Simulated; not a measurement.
## Molecular dynamics, with input and output: Si2H4ClO2F

The run: molecular dynamics of Si2H4ClO2F, SMILES O[Si](O)(F)[SiH2]Cl. Method and program: RKS BLYP/6-31G*.

The geometry comes from this level: PBE0-D4/def2-TZVP. Figures and captions count atoms from 1; the log counts them from 0 in places.

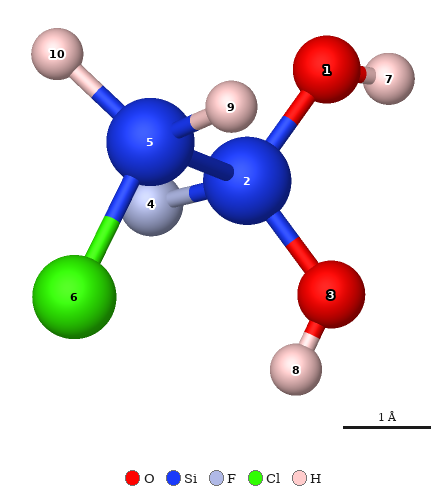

**Figure 1.** The starting structure (ball-and-stick view, seen at a tilt; atoms are numbered from 1 in the order of the input). Bond lengths as drawn: Cl–Si 2.07 Å, F–Si 1.60 Å, H–O 0.96 Å, H–Si 1.48 Å, O–Si 1.62 to 1.63 Å and Si–Si 2.33 Å.

Input:
```yaml
crystal:
  periodic: [false, false, false]
  atoms:
    - {symbol: O, position_ang: [1.618634, -1.131429, 0.546665]}
    - {symbol: Si, position_ang: [0.214260, -0.717714, -0.152643]}
    - {symbol: O, position_ang: [-0.987779, -1.516686, 0.608383]}
    - {symbol: F, position_ang: [0.193020, -1.142437, -1.692779]}
    - {symbol: Si, position_ang: [-0.016588, 1.603092, -0.054790]}
    - {symbol: Cl, position_ang: [-1.951940, 2.000716, -0.671083]}
    - {symbol: H, position_ang: [1.751314, -2.039121, 0.828358]}
    - {symbol: H, position_ang: [-1.864293, -1.501270, 0.219649]}
    - {symbol: H, position_ang: [0.133091, 2.119170, 1.327564]}
    - {symbol: H, position_ang: [0.910292, 2.325689, -0.959324]}
basis:
  gaussian: {orbitals: "6-31G*"}
hamiltonian: {xc: {name: BLYP}}
md: {timestep: 1 fs, n_steps: 30, ensemble: nvt_nose_hoover, temperature: 700, initial_velocities: maxwell_boltzmann, seed: 753}
```

Launch command:
```bash
dft run in.yaml --threads 4 --pin off --events-out ev --progress --plain --max-ram 10444MiB
```

Output:
```
Functional definition: BLYP
  name "BLYP"
  cite "Becke, Phys. Rev. A 38, 3098 (1988) doi:10.1103/PhysRevA.38.3098"
  cite "Lee, Yang & Parr, Phys. Rev. B 37, 785 (1988) doi:10.1103/PhysRevB.37.785"
  parameter beta = 0.0042
  parameter a = 0.04918
  parameter b = 0.132
  parameter c = 0.2533
  parameter d = 0.349
  exchange = b88_x(beta = beta)
  correlation = lyp_c(a = a, b = b, c = c, d = d)
1213 factors; their error is unknown
mean field evaluation 1: about -35144.7750 eV, gradient 8.3e1 eV
mean field evaluation 2: about -35098.5145 eV, gradient 1.7e2 eV
mean field evaluation 4: about -35155.9204 eV, gradient 1.4e1 eV
mean field evaluation 8: about -35156.2268 eV, gradient 2.2e-1 eV
mean field evaluation 16: about -35156.1356 eV, gradient 1.7e-4 eV
mean field -35156.13557324 eV, -1291.9641526321 hartree, gradient 6.0e-5 eV, S^2 0.000000; 0 other end points of the search recorded, 0 dependent functions left out
the calculation of the forces begins
reference -35156.13593698 eV, -1291.9641659991 hartree; 37, 37 occupied and 73, 73 virtual orbitals, 1213 factors
md step     0: t =     0.00 fs  T =   700.0 K  F+E_penalty+E_count = -35156.13557324 eV  E_kin = 0.723856 eV  conserved = -35155.41171725 eV  (28 SCF iters)
these checks for a lower state are left out or cut short: starts, cluster_reference, orbital_swaps, neighbouring_geometries, increment
1213 factors; their error is unknown
mean field -35156.05598024 eV, -1291.9612276431 hartree, gradient 7.5e-6 eV, S^2 0.000000; 0 other end points of the search recorded, 0 dependent functions left out
the calculation of the forces begins
reference -35156.05634392 eV, -1291.9612410080 hartree; 37, 37 occupied and 73, 73 virtual orbitals, 1213 factors
md step     1: t =     1.00 fs  T =   627.1 K  F+E_penalty+E_count = -35156.05598024 eV  E_kin = 0.648461 eV  conserved = -35155.40752119 eV  (29 SCF iters)
[... from here on the SCF iterations and repeated set-up lines of each step are left out, up to the last step ...]
md step     2: t =     2.00 fs  T =   499.7 K  F+E_penalty+E_count = -35155.91856651 eV  E_kin = 0.516709 eV  conserved = -35155.40187327 eV  (28 SCF iters)
md step     3: t =     3.00 fs  T =   398.6 K  F+E_penalty+E_count = -35155.81092997 eV  E_kin = 0.412150 eV  conserved = -35155.39883296 eV  (29 SCF iters)
md step     4: t =     4.00 fs  T =   367.9 K  F+E_penalty+E_count = -35155.77990888 eV  E_kin = 0.380468 eV  conserved = -35155.39955849 eV  (29 SCF iters)
md step     5: t =     5.00 fs  T =   398.6 K  F+E_penalty+E_count = -35155.81450078 eV  E_kin = 0.412164 eV  conserved = -35155.40255785 eV  (29 SCF iters)
md step     6: t =     6.00 fs  T =   448.2 K  F+E_penalty+E_count = -35155.86791847 eV  E_kin = 0.463474 eV  conserved = -35155.40481639 eV  (29 SCF iters)
md step     7: t =     7.00 fs  T =   477.3 K  F+E_penalty+E_count = -35155.89896488 eV  E_kin = 0.493571 eV  conserved = -35155.40596510 eV  (29 SCF iters)
md step     8: t =     8.00 fs  T =   462.4 K  F+E_penalty+E_count = -35155.88373925 eV  E_kin = 0.478174 eV  conserved = -35155.40637016 eV  (29 SCF iters)
md step     9: t =     9.00 fs  T =   398.5 K  F+E_penalty+E_count = -35155.81598863 eV  E_kin = 0.412068 eV  conserved = -35155.40497113 eV  (29 SCF iters)
md step    10: t =    10.00 fs  T =   311.5 K  F+E_penalty+E_count = -35155.72223041 eV  E_kin = 0.322158 eV  conserved = -35155.40135676 eV  (29 SCF iters)
md step    11: t =    11.00 fs  T =   253.7 K  F+E_penalty+E_count = -35155.65976576 eV  E_kin = 0.262297 eV  conserved = -35155.39897114 eV  (29 SCF iters)
md step    12: t =    12.00 fs  T =   261.5 K  F+E_penalty+E_count = -35155.66761887 eV  E_kin = 0.270450 eV  conserved = -35155.39890479 eV  (29 SCF iters)
md step    13: t =    13.00 fs  T =   336.4 K  F+E_penalty+E_count = -35155.74670618 eV  E_kin = 0.347904 eV  conserved = -35155.40084878 eV  (29 SCF iters)
md step    14: t =    14.00 fs  T =   446.9 K  F+E_penalty+E_count = -35155.86459488 eV  E_kin = 0.462144 eV  conserved = -35155.40494598 eV  (29 SCF iters)
md step    15: t =    15.00 fs  T =   534.4 K  F+E_penalty+E_count = -35155.95845543 eV  E_kin = 0.552575 eV  conserved = -35155.40897430 eV  (29 SCF iters)
md step    16: t =    16.00 fs  T =   542.4 K  F+E_penalty+E_count = -35155.96727067 eV  E_kin = 0.560935 eV  conserved = -35155.41011525 eV  (29 SCF iters)
md step    17: t =    17.00 fs  T =   459.7 K  F+E_penalty+E_count = -35155.87696517 eV  E_kin = 0.475374 eV  conserved = -35155.40603425 eV  (29 SCF iters)
md step    18: t =    18.00 fs  T =   347.2 K  F+E_penalty+E_count = -35155.75271416 eV  E_kin = 0.358996 eV  conserved = -35155.39872439 eV  (29 SCF iters)
md step    19: t =    19.00 fs  T =   302.6 K  F+E_penalty+E_count = -35155.70341296 eV  E_kin = 0.312917 eV  conserved = -35155.39598982 eV  (29 SCF iters)
md step    20: t =    20.00 fs  T =   360.9 K  F+E_penalty+E_count = -35155.76879183 eV  E_kin = 0.373238 eV  conserved = -35155.40158628 eV  (30 SCF iters)
md step    21: t =    21.00 fs  T =   452.4 K  F+E_penalty+E_count = -35155.86851610 eV  E_kin = 0.467780 eV  conserved = -35155.40746938 eV  (28 SCF iters)
md step    22: t =    22.00 fs  T =   494.6 K  F+E_penalty+E_count = -35155.91107567 eV  E_kin = 0.511415 eV  conserved = -35155.40724703 eV  (29 SCF iters)
md step    23: t =    23.00 fs  T =   475.9 K  F+E_penalty+E_count = -35155.88828760 eV  E_kin = 0.492084 eV  conserved = -35155.40469625 eV  (29 SCF iters)
md step    24: t =    24.00 fs  T =   424.1 K  F+E_penalty+E_count = -35155.83296197 eV  E_kin = 0.438521 eV  conserved = -35155.40380500 eV  (29 SCF iters)
md step    25: t =    25.00 fs  T =   355.5 K  F+E_penalty+E_count = -35155.76113237 eV  E_kin = 0.367619 eV  conserved = -35155.40366640 eV  (29 SCF iters)
md step    26: t =    26.00 fs  T =   280.9 K  F+E_penalty+E_count = -35155.68111809 eV  E_kin = 0.290501 eV  conserved = -35155.40144835 eV  (29 SCF iters)
md step    27: t =    27.00 fs  T =   235.9 K  F+E_penalty+E_count = -35155.63032349 eV  E_kin = 0.243958 eV  conserved = -35155.39777977 eV  (30 SCF iters)
md step    28: t =    28.00 fs  T =   269.4 K  F+E_penalty+E_count = -35155.66384533 eV  E_kin = 0.278626 eV  conserved = -35155.39724065 eV  (30 SCF iters)
md step    29: t =    29.00 fs  T =   383.9 K  F+E_penalty+E_count = -35155.78720814 eV  E_kin = 0.397012 eV  conserved = -35155.40304569 eV  (29 SCF iters)
these checks for a lower state are left out or cut short: starts, cluster_reference, orbital_swaps, neighbouring_geometries, increment
1213 factors; their error is unknown
mean field -35155.91355149 eV, -1291.9559934831 hartree, gradient 2.2e-5 eV, S^2 0.000000; 0 other end points of the search recorded, 0 dependent functions left out
the calculation of the forces begins
reference -35155.91392429 eV, -1291.9560071832 hartree; 37, 37 occupied and 73, 73 virtual orbitals, 1213 factors
1213 factors; their error is unknown
mean field evaluation 256: about -35156.0012 eV, gradient 5.5e-1 eV
mean field -35155.91355149 eV, -1291.9559934831 hartree, gradient 2.2e-5 eV, S^2 0.000000; 1 other end points of the search recorded, 0 dependent functions left out
the calculation of the forces begins
reference -35155.91392429 eV, -1291.9560071832 hartree; 37, 37 occupied and 73, 73 virtual orbitals, 1213 factors
md step    30: t =    30.00 fs  T =   500.3 K  F+E_penalty+E_count = -35155.91355149 eV  E_kin = 0.517342 eV  conserved = -35155.41022386 eV  (31 SCF iters)
```

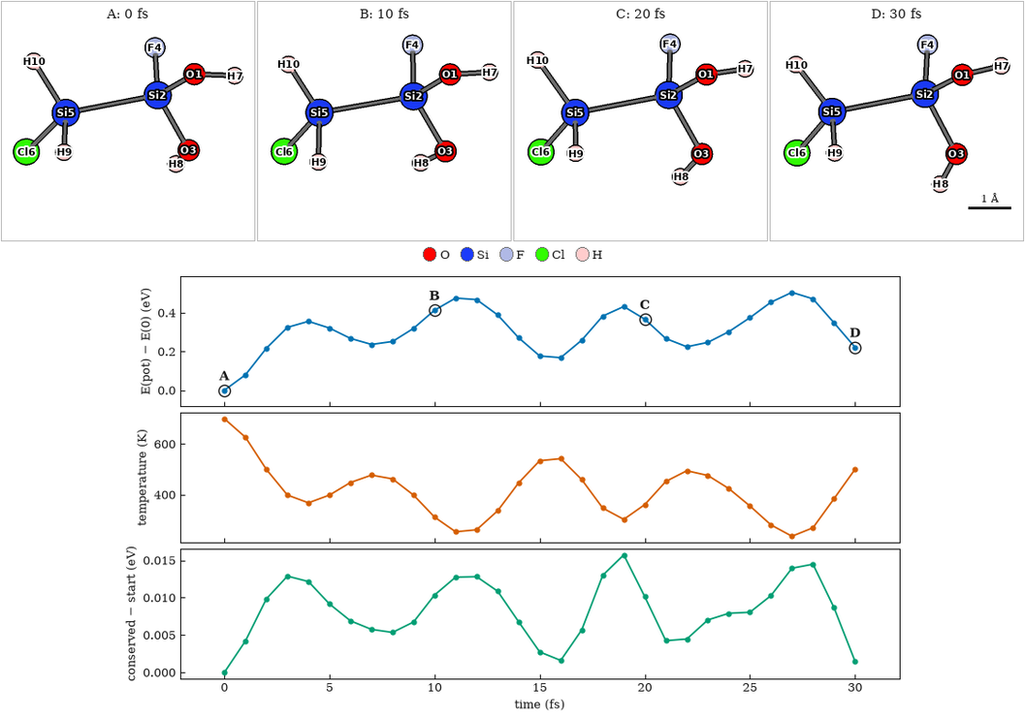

**Figure 2.** Frames of the molecular dynamics (ball-and-stick, seen at a tilt) above the curves, on which the letters mark them. The trajectory kept here has 31 frames over 30 fs. The temperature starts at 700 K, ranges from 236 to 700 K and averages 401 K over the second half. The potential energy ends 0.222 eV above its first value. The conserved quantity stays within 0.016 eV. After an unweighted best fit of the last frame on the first, the root-mean-square displacement is 0.19 Å, and H8 has moved furthest (0.40 Å).

```
Total energy: -35155.91392429 eV, -1291.9560071832 hartree
Atom 0 at     1.629109    -1.100634     0.578903 Å, force    -0.769505     0.829251    -0.456241 eV/Å
Atom 1 at     0.194065    -0.705161    -0.219709 Å, force    -0.809734    -0.176424     2.018656 eV/Å
Atom 2 at    -1.095378    -1.513448     0.623083 Å, force     1.024367     0.567715    -0.560207 eV/Å
Atom 3 at     0.242397    -1.242790    -1.737689 Å, force    -0.054529    -0.080912    -0.436611 eV/Å
Atom 4 at     0.066792     1.691174    -0.013659 Å, force    -1.057151    -1.076942     0.546612 eV/Å
Atom 5 at    -1.984449     1.947835    -0.659839 Å, force     0.439776     0.218704     0.252460 eV/Å
Atom 6 at     1.851192    -2.038567     0.599034 Å, force     0.172278    -0.781497     0.057883 eV/Å
Atom 7 at    -2.055967    -1.285176     0.672333 Å, force     0.750849     0.250592    -0.450877 eV/Å
Atom 8 at     0.224467     2.119392     1.444862 Å, force    -0.135624    -0.106846    -0.546928 eV/Å
Atom 9 at     0.904472     2.515894    -0.871376 Å, force     0.439273     0.356358    -0.424746 eV/Å
Dipole moment:     0.166725    -0.109034     0.176654 e Å
```

Trajectory as extended XYZ (Å, eV, eV/Å), 10 of the 31 frames kept, from step=0 to step=30:
```
10
Properties=species:S:1:pos:R:3:forces:R:3 step=0 time_fs=0.0 energy=-35156.13557 temperature=700.0
O     1.6186   -1.1314    0.5467    0.9439   0.6534   0.2885
Si    0.2143   -0.7177   -0.1526   -0.0957   0.8754   0.0265
O    -0.9878   -1.5167    0.6084   -0.0601  -0.5759   0.9834
F     0.1930   -1.1424   -1.6928   -0.0050  -0.2974  -1.2001
Si   -0.0166    1.6031   -0.0548    0.5471  -0.2682   0.1710
Cl   -1.9519    2.0007   -0.6711   -0.7737   0.2313  -0.2376
H     1.7513   -2.0391    0.8284    0.0850  -0.8648   0.2525
H    -1.8643   -1.5013    0.2196   -0.8220   0.0150  -0.3686
H     0.1331    2.1192    1.3276    0.0342   0.0990   0.1934
H     0.9103    2.3257   -0.9593    0.1464   0.1323  -0.1091
10
Properties=species:S:1:pos:R:3:forces:R:3 step=3 time_fs=3.0 energy=-35155.81093 temperature=398.6
O     1.6117   -1.1260    0.5462    1.0120   0.3649   0.4296
Si    0.2012   -0.7203   -0.1458    0.7401   1.1910  -1.1540
O    -0.9810   -1.5184    0.6125   -2.2474  -0.6103   0.3137
F     0.2009   -1.1578   -1.7108   -0.0749  -0.0609  -0.3120
Si   -0.0258    1.6209   -0.0534    1.8606  -0.6779  -3.1854
Cl   -1.9390    1.9906   -0.6631   -1.2908   0.3584  -0.4795
H     1.7525   -2.0489    0.7924    0.0733  -0.5916   0.1536
H    -1.8672   -1.3827    0.1706    0.6199  -0.2661   0.5225
H     0.0585    2.0800    1.2312    0.3101   1.0594   2.7693
H     1.0074    2.4179   -1.0048   -1.0029  -0.7669   0.9421
10
Properties=species:S:1:pos:R:3:forces:R:3 step=7 time_fs=7.0 energy=-35155.89897 temperature=477.3
O     1.6113   -1.1184    0.5498    1.0380  -1.2298   0.6802
Si    0.1875   -0.7184   -0.1424    1.4627   0.8647  -1.7514
O    -0.9893   -1.5256    0.6209   -1.3420  -0.4357   0.4124
F     0.2108   -1.1784   -1.7366   -0.1700   0.2328   0.6335
Si   -0.0290    1.6422   -0.0632    2.1952   0.0758   0.6164
Cl   -1.9269    1.9786   -0.6545   -1.7947   0.4759  -0.7479
H     1.7554   -2.0935    0.7546   -0.1947   1.1218  -0.2404
H    -1.8151   -1.2624    0.1669   -0.5833  -0.3236   0.2478
H    -0.0044    2.1369    1.3854    0.2361  -0.1573  -0.5428
H     1.0099    2.4442   -0.9479   -0.8472  -0.6247   0.6921
10
Properties=species:S:1:pos:R:3:forces:R:3 step=10 time_fs=10.0 energy=-35155.72223 temperature=311.5
O     1.6174   -1.1188    0.5565    0.1179   1.5852  -0.1047
Si    0.1823   -0.7136   -0.1459    1.5156   0.4183  -1.5757
O    -1.0052   -1.5337    0.6295   -0.5247  -0.1106   0.1665
F     0.2174   -1.1929   -1.7531   -0.1906   0.3794   1.0744
Si   -0.0239    1.6578   -0.0701    0.6816  -0.8496   3.2564
Cl   -1.9228    1.9708   -0.6500   -1.9135   0.5151  -0.8323
H     1.7429   -2.0447    0.7073    0.3033  -1.6740   0.3243
H    -1.8116   -1.2051    0.1969   -0.9578  -0.2521   0.1360
H    -0.0267    2.1813    1.4948    0.2610  -0.6155  -1.7680
H     0.9313    2.4047   -0.8381    0.7073   0.6038  -0.6769
10
Properties=species:S:1:pos:R:3:forces:R:3 step=13 time_fs=13.0 energy=-35155.74671 temperature=336.4
O     1.6247   -1.1135    0.5633    0.1173  -0.5638   0.0740
Si    0.1816   -0.7077   -0.1543    1.0568  -0.1485  -1.2239
O    -1.0247   -1.5421    0.6386   -1.1624   0.8021  -0.7428
F     0.2231   -1.2056   -1.7647   -0.1932   0.4663   1.2846
Si   -0.0166    1.6708   -0.0674   -0.2046  -1.6165   3.5507
Cl   -1.9233    1.9644   -0.6476   -1.8344   0.5083  -0.8239
H     1.7488   -2.0923    0.6792   -0.0200   0.5591  -0.0206
H    -1.8765   -1.1742    0.2436    0.4988  -0.6986   0.6564
H    -0.0267    2.1759    1.4612    0.2550  -0.5300  -1.4123
H     0.9104    2.4148   -0.7833    1.4868   1.2217  -1.3421
10
Properties=species:S:1:pos:R:3:forces:R:3 step=17 time_fs=17.0 energy=-35155.87697 temperature=459.7
O     1.6350   -1.1105    0.5726   -0.3918  -0.3350  -0.2212
Si    0.1854   -0.7006   -0.1711    0.3392  -0.7033  -0.5235
O    -1.0579   -1.5471    0.6453    1.1783   0.5932  -0.4773
F     0.2294   -1.2193   -1.7711   -0.1687   0.4802   1.2992
Si   -0.0060    1.6815   -0.0501    1.6607  -0.8440  -1.8163
Cl   -1.9308    1.9576   -0.6474   -1.4477   0.4569  -0.6523
H     1.7557   -2.0904    0.6427    0.0347   0.3698   0.0484
H    -1.9255   -1.2109    0.3762   -0.6562   0.0566  -0.1091
H     0.0064    2.1138    1.2764    0.2077   0.6048   2.0724
H     1.0276    2.5468   -0.8482   -0.7562  -0.6791   0.3796
10
Properties=species:S:1:pos:R:3:forces:R:3 step=20 time_fs=20.0 energy=-35155.76879 temperature=360.9
O     1.6406   -1.1104    0.5784   -0.9678   1.6018  -0.5100
Si    0.1898   -0.6977   -0.1858   -0.1899  -0.8202   0.1293
O    -1.0780   -1.5466    0.6467    1.1205   0.8352  -0.6966
F     0.2332   -1.2270   -1.7691   -0.1262   0.4159   1.0862
Si    0.0071    1.6862   -0.0408    1.6584  -0.4211  -2.3575
Cl   -1.9407    1.9539   -0.6492   -0.9739   0.4093  -0.4297
H     1.7640   -2.0517    0.6182    0.3421  -1.5832   0.1803
H    -1.9974   -1.2474    0.4787    0.1590   0.0418  -0.1482
H     0.0527    2.1097    1.2904    0.1645   0.5928   1.9929
H     1.0667    2.6008   -0.8795   -1.1868  -1.0722   0.7532
10
Properties=species:S:1:pos:R:3:forces:R:3 step=23 time_fs=23.0 energy=-35155.88829 temperature=475.9
O     1.6414   -1.1043    0.5816   -0.5639  -1.1559  -0.4448
Si    0.1936   -0.6972   -0.2001   -0.6150  -0.8497   0.8513
O    -1.0921   -1.5416    0.6445    0.6047   0.9985  -0.7811
F     0.2364   -1.2329   -1.7621   -0.0991   0.2975   0.6769
Si    0.0251    1.6898   -0.0380    0.7773   0.0215   0.8088
Cl   -1.9530    1.9511   -0.6521   -0.4634   0.3554  -0.2084
H     1.7946   -2.1052    0.6069   -0.1515   1.2443   0.0347
H    -2.0559   -1.2798    0.5672    1.1457  -0.0153  -0.2451
H     0.1120    2.1506    1.4566   -0.0354  -0.3390  -1.0094
H     1.0096    2.5678   -0.8508   -0.5993  -0.5573   0.3170
10
Properties=species:S:1:pos:R:3:forces:R:3 step=27 time_fs=27.0 energy=-35155.63032 temperature=235.9
O     1.6374   -1.1033    0.5820   -0.9026   0.6865  -0.5535
Si    0.1956   -0.7006   -0.2147   -0.8725  -0.5411   1.7737
O    -1.1025   -1.5273    0.6350    2.8720   0.3896  -0.7658
F     0.2400   -1.2388   -1.7484   -0.0678   0.0647   0.0137
Si    0.0516    1.6933   -0.0295   -1.7159  -1.6488   3.0622
Cl   -1.9711    1.9488   -0.6566    0.1330   0.2756   0.0611
H     1.8215   -2.0534    0.5984    0.1602  -0.6287   0.0832
H    -2.0326   -1.3111    0.6496   -0.8734   0.6117  -0.3925
H     0.1855    2.1625    1.5493   -0.1795  -0.5499  -1.8522
H     0.8883    2.4817   -0.7998    1.4465   1.3405  -1.4300
10
Properties=species:S:1:pos:R:3:forces:R:3 step=30 time_fs=30.0 energy=-35155.91355 temperature=500.3
O     1.6291   -1.1006    0.5789   -0.7695   0.8293  -0.4562
Si    0.1941   -0.7052   -0.2197   -0.8097  -0.1764   2.0187
O    -1.0954   -1.5134    0.6231    1.0244   0.5677  -0.5602
F     0.2424   -1.2428   -1.7377   -0.0545  -0.0809  -0.4366
Si    0.0668    1.6912   -0.0137   -1.0572  -1.0769   0.5466
Cl   -1.9844    1.9478   -0.6598    0.4398   0.2187   0.2525
H     1.8512   -2.0386    0.5990    0.1723  -0.7815   0.0579
H    -2.0560   -1.2852    0.6723    0.7508   0.2506  -0.4509
H     0.2245    2.1194    1.4449   -0.1356  -0.1068  -0.5469
H     0.9045    2.5159   -0.8714    0.4393   0.3564  -0.4247
```

Summary:

| quantity | value |
| --- | --- |
| outcome | finished |
| mean temperature over the second half | 401 K |
| trajectory | 30 steps, 30 fs |
| ensemble | nvt_nose_hoover |
| temperature in the input | 700 K |
| time step | 1 fs |
| potential energy (last step) | −35155.9139 eV |
| SCF solution under orbital rotations (last step) | stable |
| largest force (length of the vector) (last step) | 2.182 eV/Å |
| dipole moment (last step) | 1.28 D |
| hardware | 4 threads of Arm Neoverse V2, 23 GiB of memory available, shared host |
| wall time | 38 s (CPU time 2.4 min) |
| peak memory | 0.16 GiB |

Notes:

So short a trajectory is not equilibrated. The mean temperature stays far from the 700 K of the thermostat over the second half: the run isn't equilibrated.
